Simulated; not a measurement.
# Na_i (void) in CaO (Fm-3m), charge +1, part 2 of 2

How does the lattice of CaO (Fm-3m) respond to Na_i (void) at charge +1, and which states lie at the filling edge? The model is a cell of 54 host atoms with 1 Na put in.

Plane-wave PAW DFT, r2SCAN; relaxation and single points of a defect supercell at fixed charge in a uniform background.

So far: Starting point; Relaxation, r2SCAN.

## (3) Single point on the relaxed structure

Level of this step: plane-wave PAW DFT, r2SCAN; single point of a charged defect supercell on the structure relaxed with r2SCAN; PAW set soft_1.

Defect states can disperse in a cell of this size, so the energy is taken again at a 2×2×2 shifted mesh, on the relaxed structure. This run also reports how far each state near the gap is spread.

The sampling is now a 2×2×2 shifted mesh.

Input file qp1.point/input.yaml:

```yaml
crystal:
  checkpoint: "../qp1.relax.run"
  host: checkpoint
total_charge: 1
basis:
  ecutwfc: 500
  xc_grid: 2
hamiltonian:
  xc: r2scan
  pseudopotentials: { kind: paw, paw: { folder: soft_1 } }
kpoints:
  mp_grid: { grid: [2, 2, 2], shift: [0.5, 0.5, 0.5] }
scf:
  occupations: { method: fermi_dirac, width: 0.01 }
  max_iter: 60
output:
  forces: true
  eigenvalues: true
  charged_corrections:
    epsilon: 3.85
    static_epsilon: 16.67
    defect_position: [0.083333, 0.75, 0.75]
  eigenstates: { localisation: true }
  populations: true
  band_densities: [{ bands: [v1, v1] }, { bands: [c1, c1] }]
  write_density: true
  write_potential: true
  volumetric_format: npy
  elf: true
checkpoint:
  read: "../qp1.relax.run"
  write: "../qp1.point.run"
  compress: false
  write_wavefunctions: false
  write_every: 100000
```

The run is started by

```bash
$ dft run input.yaml --threads 4 --pin off --max-ram 7536MiB --backend cpu --events-out ev --progress --plain --runs-dir out
```

Numbers of over 12 decimals in the logs are rounded to 6 here.

Output:

```text
[...]
crystal.checkpoint: the structure is that of <dir>, a `relax` run, at its step 5: its result, under r2scan at a charge of 1 e; 55 atoms read, 0 with a starting moment; crystal.structure_sha256 for this input is
[...]
Crystal: 55 atoms, lattice volume = 744.345 Å³
Basis set: ecut = 500 eV, 18883 PW (Γ), exchange–correlation on 150×150×150 points (8 copies of the dense FFT grid, shifted against one another)
Bands: 275, of which v1, the nominal top of the filled ones, is band 220 counted from 1 (219 counted from 0)
Symmetry: 1 space group operations
[...]
k-points: 4 of 8 (time reversal used)
[...]
Stability of the state it starts from, as read at its close in the unpolarized treatment: not read negative (Ritz values of 1 − χ₀K, real part plus size of imaginary part, from 1.1 to 1.8, by its mixing steps under no symmetry)
[...]
SCF iter   6: F=-66135.771648 eV  HF=-66135.771648 eV  |F-HF|=4.64e-9  |Δ(HF+E_count)|=   7.34e-8  Δρ=1.66e-6  dr2=1.31e-8  dr2_τ=2.30e-9  ethr=2.27e-11  ⟨swp⟩=24.0  Hψ=8591  notcnv=0
SCF 1 converged in 6 iterations: F = -66135.771648 eV  dr2 = 1.31e-8
[...]
SCF converged after 6 iterations
Free energy (F): -66135.771648 eV
[...]
Internal energy: -66135.771648 eV  (E = F + TS)
E sigma→0 (E₀):  -66135.771648 eV
Fermi energy:    9.769312 eV
[...]
--- Forces (eV/Å), atoms counted from 1 ---
  atom   1  Ca    -0.00141072    -0.00064584    -0.00069811
  atom   2  O     -0.00004414     0.00058631     0.00103420
  [... 2 atoms left out ...]
  atom   5  Ca    -0.01351406     0.01123395    -0.01322962
  [... 6 atoms left out ...]
  atom  12  O     -0.00957509     0.00757141    -0.00944157
  atom  13  Ca    -0.01101103    -0.01303829     0.01035211
  [... 2 atoms left out ...]
  atom  16  O     -0.01119469    -0.01220392     0.01073233
  atom  17  Ca     0.01465972     0.01367077     0.01440652
  atom  18  O      0.00417799     0.00305076     0.00420820
  [... 16 atoms left out ...]
  atom  35  Ca     0.00961117    -0.01277986    -0.01055904
  [... 13 atoms left out ...]
  atom  49  Ca    -0.00307531     0.00262188     0.00108094
  [... 4 atoms left out ...]
  atom  54  O      0.01411892    -0.01557344    -0.01459911
  atom  55  Na     0.00332989     0.01546000     0.01109366
  max |Σ_I F_I| component: 3.05e-2 eV/Å
--- Charged-cell corrections in eV (Makov–Payne, q = +1.000 e, ε = 3.850 of the electrons, 16.670 with the ions) ---
[...]
E_corr1          = +0.595995  (monopole, q²α_M/2εL)
  F Makov-Payne    = n/a  (the rows are of the electrons' constant alone; dft place-levels tells what screens the charge)
[...]
--- Band table (eV) ---
[...]
[... further k-points left out ...]
--- Löwdin populations: 55 sites ---
  site symbol       q [e]
     0     Ca      8.3337
     1      O      7.3636
  [... 2 atoms left out ...]
     4     Ca      8.3157
  [... 6 atoms left out ...]
    11      O      7.3667
    12     Ca      8.3157
  [... 2 atoms left out ...]
    15      O      7.3668
    16     Ca      8.3155
    17      O      7.3667
  [... 16 atoms left out ...]
    34     Ca      8.3157
  [... 13 atoms left out ...]
    48     Ca      8.3337
  [... 4 atoms left out ...]
    53      O      7.3668
    54     Na      8.2569
  spilling = 0.018097 (of n_electrons = 440.000000)
--- Band densities, each state counted as filled ---
  window                                       electrons  max residual (eV)  cut levels
  bands: [v1, v1]                               2.000000             2.7e-9           1
  bands: [c1, c1]                               2.000000             7.1e-5           1
```

Wall time 1.7 min (4 threads of Arm Neoverse V1, shared host); peak memory 4.8 GiB; 6.6 min of CPU time.

Reading the cycles: dr2 is the Hartree energy of the density residual (eV), the measure of convergence; HF is the Harris–Foulkes estimate of the energy, which meets the free energy F at convergence.

Under r2SCAN at a 2×2×2 shifted mesh the largest force component on this structure is 0.02 eV/Å.

States next to the filling edge at the first k-point, on the run's own zero (eigenstates.tsv). The participation number counts the atoms that a state is spread over, of 55; bands count from 0.

```
spin  band  energy (eV)  occupation  participation  largest share on  share
both   214        7.208        2.00           19.5               O22   0.09
both   215        7.243        2.00           18.9               O46   0.12
both   216        7.243        2.00           18.9               O46   0.12
both   217        7.345        2.00           28.1               O46   0.06
both   218        7.490        2.00           28.2               O46   0.06
both   219        7.490        2.00           28.2               O46   0.06
both   220       12.269        0.00           45.7               Ca5   0.04
both   221       12.269        0.00           45.7              Ca35   0.03
both   222       12.334        0.00           44.6              Ca11   0.04
both   223       12.722        0.00           44.0               Ca5   0.04
both   224       12.722        0.00           44.0              Ca35   0.04
```

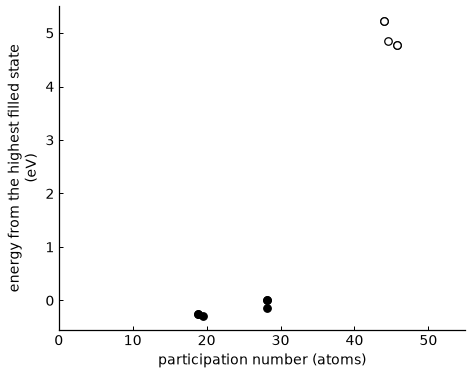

States next to the filling edge at the first k-point: energy against spread. Filled marks are occupied, open marks empty.

Under r2SCAN at the first k-point of a 2×2×2 shifted mesh, the highest filled state is spread over 28 of 55 atoms, and the lowest empty one, 4.78 eV above it, is spread over 46 of 55 atoms.

Löwdin populations of the atoms near the centre, and their excess over far atoms of the same element, which can also hold differences between inequivalent host sites (the log counts sites from 0):

```
atom  distance from the centre (Å)  electrons  excess
Na55                          0.00      8.257       -
 O54                          2.10      7.367   0.003
 O12                          2.10      7.367   0.003
 O16                          2.11      7.367   0.003
 O18                          2.11      7.367   0.003
Ca13                          2.35      8.316  -0.018
Ca17                          2.35      8.315  -0.018
Ca35                          2.35      8.316  -0.018
```

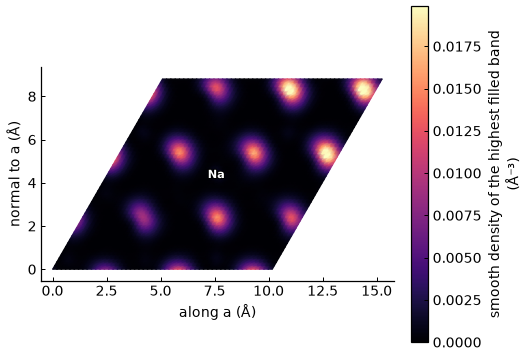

Smooth density of the highest filled band in the ac plane at fractional y = 0.750, through the centre, with atoms of Na within 0.45 Å of it.

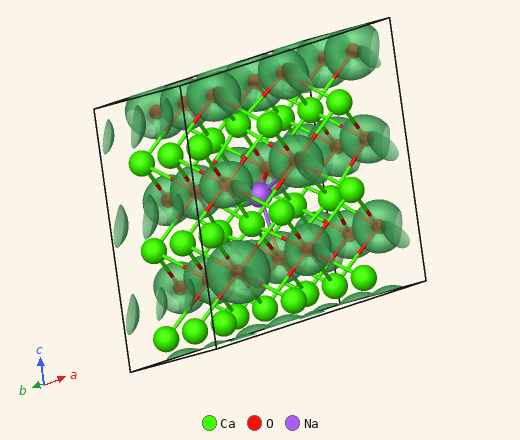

Surface of smooth density of the highest filled band = 0.0071 Å⁻³, which holds about 70 % of the integral of its size. Bonds to atoms that aren't drawn are left out.

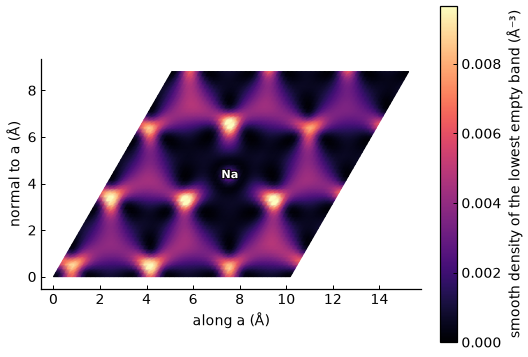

Smooth density of the lowest empty band in the ac plane at fractional y = 0.750, through the centre, with atoms of Na within 0.45 Å of it.

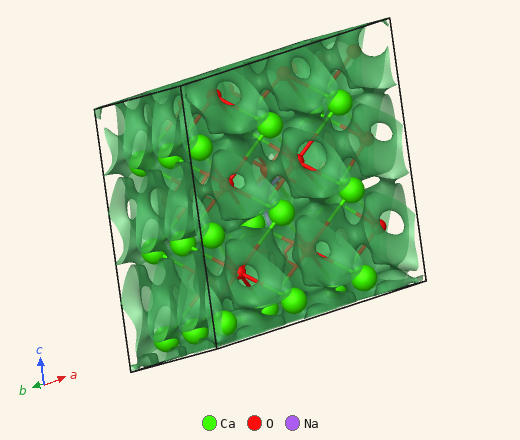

Surface of smooth density of the lowest empty band = 0.0026 Å⁻³, which holds about 70 % of the integral of its size. Bonds to atoms that aren't drawn are left out.

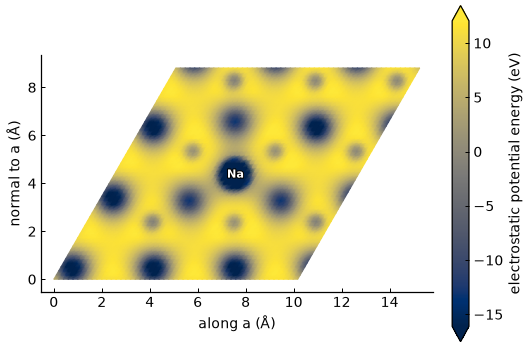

Electrostatic potential energy in the ac plane at fractional y = 0.750, through the centre, with atoms of Na within 0.45 Å of it. With pseudopotentials it is smooth inside the atoms' cores, unlike the true potential.

From the caveats of place-levels on the r2SCAN run of this state at a 2×2×2 shifted mesh, each cut to its opening words:

- charge +1: how wide its charge is, is not read beside other atoms or cores, and a band state would take no correction

## (4) Summary of results

| Item | Value |
| --- | --- |
| charge | +1 |
| total moment | none, the run has no spin polarisation |
| energy gained in the first finished relaxation of this state as set up | 3.09 eV, from the start as set up |
| largest displacement from the places given at the start | 0.28 Å |
| neighbours of Na55 | O 2.10, O 2.10, O 2.10, O 2.11, Ca 2.35, Ca 2.35, Ca 2.35, Ca 2.35 Å |
| highest filled state at the first k-point | spread over 28 of 55 atoms |
| lowest empty state at the first k-point | 4.78 eV above it, spread over 46 of 55 atoms |

**Reading.** At charge +1 the cell relaxes by 3.09 eV from its start (a figure that depends in part on that start) in its first finished relaxation; after the last one (r2SCAN) atoms stand up to 0.28 Å from the places given at the start; at the first k-point the highest filled state is spread over 28 of 55 atoms and the lowest empty one lies 4.78 eV above it. place-levels (r2SCAN) holds charge +1 at 0 μB, and puts (+1/0) at 4.23 eV (with band filling) above the valence top, with a gap of 4.20 eV. The energy fell by 3.092 eV from the randomly displaced start; against the sites as typed, Ca17 ends farthest off, by 0.28 Å, once the mean shift is taken out. Against a neutral run at the same places, place-levels reads the difference in charge as wide (3.46 Å where it is widest against the cell, wide from 1.44 Å); the carrier so read can be that of either run. What this leaves open: r2SCAN makes the gap too small and tends to spread out bound carriers.

[Logs are printed without paths, hosts, clocks, repeated set-up lines and the standing remarks that a program may print on its own settings, such as how far it seeks lower states.]

[Hosts, paths, dates, database ids (printed as entryN), source tags and the programs' standing remarks are cut or masked in the printed files.]

[A defect's name tells the site on which it was built; relaxed atoms can leave that site.]

[For some hosts the program warned that the k-mesh of the response run may be too coarse for force constants and the static dielectric constant; such warnings are not shown here.]
